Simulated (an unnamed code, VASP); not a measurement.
**Cross-check of BiBrO between VASP and the unnamed code**

One calculation is typed for both programs; each brings its own data sets and cutoff. How far apart do they land?

Program: the unnamed code. Level of theory: plane waves, with VASP 6.6.1 beside it; band structure at HSEsol. Results are calculated unless marked as measured.

The database entry behind the starting cell differs from later determinations by our own check (0.1 to 0.3 % short, probably kX units), so it need not match the best structure at ambient conditions.

### Step 1. Set-up

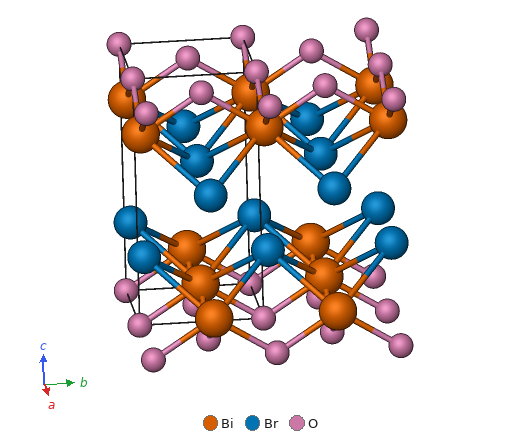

Start, viewed slightly off an axis; bismuth orange, bromine blue, oxygen pink. 2×2×1 cells are drawn. Some periodic images of atoms are drawn too.

### Step 2. VASP: band structure, HSEsol

Levels along a path test the potential and the projectors away from the mesh points.

Lines of VASP's logs that name or quote its potential files are left out.

Contents of INCAR:

```
SYSTEM = BiBrO
PREC = Accurate
ENCUT = 520
EDIFF = 1E-06
NELM = 100
ISMEAR = 0
SIGMA = 0.02
LREAL = .FALSE.
ALGO = Normal
LHFCALC = .TRUE.
AEXX = 0.25
GGA = PS
HFSCREEN = 0.2
LASPH = .TRUE.
NBANDS = 34
PRECFOCK = Fast
LORBIT = 11
LWAVE = .FALSE.
LCHARG = .FALSE.
KPAR = 4
```

Contents of POSCAR:

```
BiBrO
1.0
    3.9160000000      0.0000000000      0.0000000000
    0.0000000000      3.9160000000      0.0000000000
    0.0000000000      0.0000000000      8.0770000000
Bi Br O
2 2 2
Direct
    0.0000000000      0.5000000000      0.1540000000
    0.5000000000      0.0000000000      0.8460000000
    0.0000000000      0.5000000000      0.6530000000
    0.5000000000      0.0000000000      0.3470000000
    0.0000000000      0.0000000000      0.0000000000
    0.5000000000      0.5000000000      0.0000000000
```

Contents of KPOINTS:

```
Automatic mesh
0
Gamma
4 4 2
0 0 0
```

Contents of KPOINTS_OPT:

```
Line mode
6
Line-mode
Reciprocal
  0.00000000   0.00000000   0.00000000 GAMMA
  0.00000000   0.50000000   0.00000000 X

  0.00000000   0.50000000   0.00000000 X
  0.50000000   0.50000000   0.00000000 M

  0.50000000   0.50000000   0.00000000 M
  0.00000000   0.00000000   0.00000000 GAMMA

  0.00000000   0.00000000   0.00000000 GAMMA
  0.00000000   0.00000000   0.50000000 Z

  0.00000000   0.00000000   0.50000000 Z
  0.00000000   0.50000000   0.50000000 R

  0.00000000   0.50000000   0.50000000 R
  0.50000000   0.50000000   0.50000000 A

  0.50000000   0.50000000   0.50000000 A
  0.00000000   0.00000000   0.50000000 Z

  0.00000000   0.50000000   0.00000000 X
  0.00000000   0.50000000   0.50000000 R

  0.50000000   0.50000000   0.00000000 M
  0.50000000   0.50000000   0.50000000 A
```

Potentials, in the order of the species: Bi_d, Br and O (PBE family, release 64).

Command:

```console
> mpirun -np 8 vasp_std
```

Numbers of over 12 decimals in the logs are rounded to 6 here.

What it wrote:

```text
[banner, memory and clock lines left out]
running    8 mpi-ranks, on    1 nodes
 distrk:  each k-point on    2 cores,    4 groups
 distr:  one band on    1 cores,    2 groups

 POSCAR found type information on POSCAR BiBrO
 POSCAR found :  3 types and       6 ions
|                                                                             |
|           W    W    AA    RRRRR   N    N  II  N    N   GGGG   !!!           |
|           W    W   A  A   R    R  NN   N  II  NN   N  G    G  !!!           |
|           W    W  A    A  R    R  N N  N  II  N N  N  G       !!!           |
|           W WW W  AAAAAA  RRRRR   N  N N  II  N  N N  G  GGG   !            |
|           WW  WW  A    A  R   R   N   NN  II  N   NN  G    G                |
|           W    W  A    A  R    R  N    N  II  N    N   GGGG   !!!           |
|                                                                             |
|     For optimal performance we recommend to set                             |
|       NCORE = 2 up to number-of-cores-per-socket                            |
|     NCORE specifies how many cores store one orbital (NPAR=cpu/NCORE).      |
|     This setting can greatly improve the performance of VASP for DFT.       |
|     The default, NCORE=1 might be grossly inefficient on modern             |
|     multi-core architectures or massively parallel machines. Do your        |
|     Unfortunately you need to use the default for GW and RPA                |
|     calculations (for HF NCORE is supported but not extensively tested      |
|     yet).                                                                   |
|                                                                             |

|                                                                             |
|               ----> ADVICE to this user running VASP <----                  |
|                                                                             |
|     You enforced a specific xc type in the INCAR file but a different       |
|     [... a line on the potential file left out ...]
|     I HOPE YOU KNOW WHAT YOU ARE DOING!                                     |
|                                                                             |

 LDA part: xc-table for (Slater+PW92), standard interpolation
 found WAVECAR, reading the header
 POSCAR, INCAR and KPOINTS ok, starting setup
 FFT: planning ... GRIDC
 FFT: planning ... GRID_SOFT
 FFT: planning ... GRID
 reading WAVECAR
 the WAVECAR file was read successfully
 initial charge from wavefunction
 entering main loop
       N       E                     dE             d eps       ncg     rms          rms(c)
DAV:   1    -0.360341463405E+02   -0.36034E+02   -0.10204E+00  1026   0.868E+00    0.121E+00
DAV:   2    -0.360412309111E+02   -0.70846E-02   -0.14601E-01   872   0.244E+00    0.848E-01
DAV:   3    -0.360362813523E+02    0.49496E-02   -0.26404E-02  1178   0.104E+00    0.525E-01
DAV:   4    -0.360351376742E+02    0.11437E-02   -0.38245E-03   928   0.402E-01    0.303E-01
DAV:   5    -0.360348789017E+02    0.25877E-03   -0.19018E-03  1044   0.273E-01    0.174E-01
DAV:   6    -0.360347568830E+02    0.12202E-03   -0.85454E-05  1056   0.883E-02    0.105E-01
DAV:   7    -0.360347156518E+02    0.41231E-04   -0.69738E-05   946   0.578E-02    0.591E-02
DAV:   8    -0.360347069070E+02    0.87447E-05   -0.17648E-05   932   0.278E-02    0.324E-02
DAV:   9    -0.360347033302E+02    0.35769E-05   -0.57037E-06   782   0.182E-02    0.174E-02
DAV:  10    -0.360347029477E+02    0.38248E-06   -0.12769E-06   520   0.872E-03
   1 F= -.36034703E+02 E0= -.36034703E+02  d E =-.629849E-31
 Start KPOINTS_OPT (optional k-point list driver)
k-point batch [1-12\54]
       N       E                     dE             ncg
DAV:   1     0.291099595618E+04   -0.11661E+05      816
DAV:   2    -0.470489235276E+04   -0.76159E+04      840
DAV:   3    -0.601549050450E+04   -0.13106E+04      944
DAV:   4    -0.614064723140E+04   -0.12516E+03      920
DAV:   5    -0.614558975736E+04   -0.49425E+01     1126
DAV:   6    -0.614575977181E+04   -0.17001E+00     1062
DAV:   7    -0.614576358441E+04   -0.38126E-02     1158
DAV:   8    -0.614576367584E+04   -0.91433E-04     1012
DAV:   9    -0.614576367755E+04   -0.17109E-05      678
DAV:  10    -0.614576367767E+04   -0.12157E-06      662
[...]
k-point batch [49-54\54]
       N       E                     dE             ncg
DAV:   1     0.104680627931E+05   -0.10787E+05      408
DAV:   2     0.664933566835E+04   -0.38187E+04      440
DAV:   3     0.607278502201E+04   -0.57655E+03      494
DAV:   4     0.603021416983E+04   -0.42571E+02      472
DAV:   5     0.602879504170E+04   -0.14191E+01      548
DAV:   6     0.602875704028E+04   -0.38001E-01      556
DAV:   7     0.602875621747E+04   -0.82281E-03      566
DAV:   8     0.602875620318E+04   -0.14286E-04      508
DAV:   9     0.602875620293E+04   -0.25353E-06      332
```

OUTCAR, selected parts (step 2):

```text
ion  position               nearest neighbor table
   1  0.000  0.500  0.154-   5 2.32   6 2.32   5 2.32   6 2.32   4 3.18   4 3.18   4 3.18   4 3.18
                             2 3.72   2 3.72   2 3.72   2 3.72
   2  0.500  0.000  0.846-   5 2.32   6 2.32   6 2.32   5 2.32   3 3.18   3 3.18   3 3.18   3 3.18
                             1 3.72   1 3.72   1 3.72   1 3.72
   3  0.000  0.500  0.653-   2 3.18   2 3.18   2 3.18   2 3.18
   4  0.500  0.000  0.347-   1 3.18   1 3.18   1 3.18   1 3.18
   5  0.000  0.000  0.000-   1 2.32   2 2.32   1 2.32   2 2.32
   6  0.500  0.500  0.000-   1 2.32   2 2.32   2 2.32   1 2.32

  LATTYP: Found a simple tetragonal cell.
 ALAT       =     3.9160000000
 C/A-ratio  =     2.0625638407

 Subroutine GETGRP returns: Found 16 space group operations
 (whereof  8 operations were pure point group operations)

The static configuration has the point symmetry D_2d.
 The point group associated with its full space group is D_4h.

 Found     12 irreducible k-points:

   k-points           NKPTS =     12   k-points in BZ     NKDIM =     32   number of bands    NBANDS=     34

   dimension x,y,z NGX =    30 NGY =   30 NGZ =   60
   dimension x,y,z NGXF=    60 NGYF=   60 NGZF=  120

   ENCUT  =  520.0 eV  38.22 Ry    6.18 a.u.   7.28  7.28 15.02*2*pi/ulx,y,z

   NELECT =      56.0000    total number of electrons

 k-points in reciprocal lattice and weights: Automatic mesh
   0.00000000  0.00000000  0.00000000       0.031
   0.25000000  0.00000000  0.00000000       0.125
   0.50000000  0.00000000  0.00000000       0.062
   0.25000000  0.25000000  0.00000000       0.125
   0.50000000  0.25000000  0.00000000       0.125
   0.50000000  0.50000000  0.00000000       0.031
   0.00000000  0.00000000  0.50000000       0.031
   0.25000000  0.00000000  0.50000000       0.125
   0.50000000  0.00000000  0.50000000       0.062
   0.25000000  0.25000000  0.50000000       0.125
   0.50000000  0.25000000  0.50000000       0.125
   0.50000000  0.50000000  0.50000000       0.031

  exchange ACFDT corr.  =         0.00000000  see jH, gK, PRB 81, 115126

 average (electrostatic) potential at core
       1 -99.9403       2 -99.9403       3 -56.1895       4 -56.1895       5 -63.9132
       6 -63.9132

 E-fermi :   3.5147

 k-point     1 :       0.0000    0.0000    0.0000
  band No.  band energies     occupation
    ...
     24       2.2539      2.00000
     25       2.2539      2.00000
     26       2.5668      2.00000
     27       2.5668      2.00000
     28       2.7372      2.00000
     29       6.7110      0.00000
     30       7.6364      0.00000
     31       9.4480      0.00000
     32       9.4480      0.00000
     33      11.2982      0.00000
    ...

 k-point     2 :       0.2500    0.0000    0.0000
  band No.  band energies     occupation
    ...
     24       2.4653      2.00000
     25       2.7309      2.00000
     26       2.8896      2.00000
     27       2.9923      2.00000
     28       3.2983      2.00000
     29       8.3608      0.00000
     30       8.6437      0.00000
     31       8.6756      0.00000
     32       9.1933      0.00000
     33       9.7836      0.00000
    ...

 k-point     3 :       0.5000    0.0000    0.0000
  band No.  band energies     occupation
    ...
     24       2.2038      2.00000
     25       2.8104      2.00000
     26       2.8104      2.00000
     27       3.3252      2.00000
     28       3.3252      2.00000
     29       8.7863      0.00000
     30       8.7863      0.00000
     31       9.3687      0.00000
     32       9.3687      0.00000
     33      10.0017      0.00000
    ...

  energy-cutoff  :      520.00
  volume of cell :      123.86
      direct lattice vectors                 reciprocal lattice vectors
     3.916000000  0.000000000  0.000000000     0.255362615  0.000000000  0.000000000
     0.000000000  3.916000000  0.000000000     0.000000000  0.255362615  0.000000000
     0.000000000  0.000000000  8.077000000     0.000000000  0.000000000  0.123808345

 POSITION                                       TOTAL-FORCE (eV/Angst)
 -----------------------------------------------------------------------------------
      0.00000      1.95800      1.24386        -0.000000      0.000000     -0.215134
      1.95800      0.00000      6.83314        -0.000000      0.000000      0.215134
      0.00000      1.95800      5.27428         0.000000      0.000000      0.220405
      1.95800      0.00000      2.80272        -0.000000      0.000000     -0.220405
      0.00000      0.00000      0.00000         0.000000      0.000000      0.000000
      1.95800      1.95800      0.00000         0.000000      0.000000      0.000000
 -----------------------------------------------------------------------------------
    total drift:                                0.000001      0.000004     -0.000001

  FREE ENERGIE OF THE ION-ELECTRON SYSTEM (eV)
  ---------------------------------------------------
  free  energy   TOTEN  =       -36.0347029477 eV

  energy  without entropy=      -36.0347029477  energy(sigma->0) =      -36.03470295

 total charge
# of ion       s       p       d       tot
------------------------------------------
    1        1.695   0.802  10.019  12.516
    2        1.695   0.802  10.019  12.516
    3        1.605   3.266   0.011   4.881
    4        1.605   3.266   0.011   4.881
    5        1.575   3.435   0.000   5.010
    6        1.575   3.435   0.000   5.010
--------------------------------------------------
tot          9.749  15.005  20.059  44.813

[... 3 further parts left out ...]
```

(Part 1 of 2 ends here.)

[Lines on the potential files, build, host, timing and source positions are cut from VASP's logs without a mark.]

[Logs are printed without paths, hosts, clocks, repeated set-up lines and the standing remarks that a program may print on its own settings, such as how far it seeks lower states.]

[Hosts, paths, dates, database ids (printed as entryN), source tags and the programs' standing remarks are cut or masked in the printed files.]
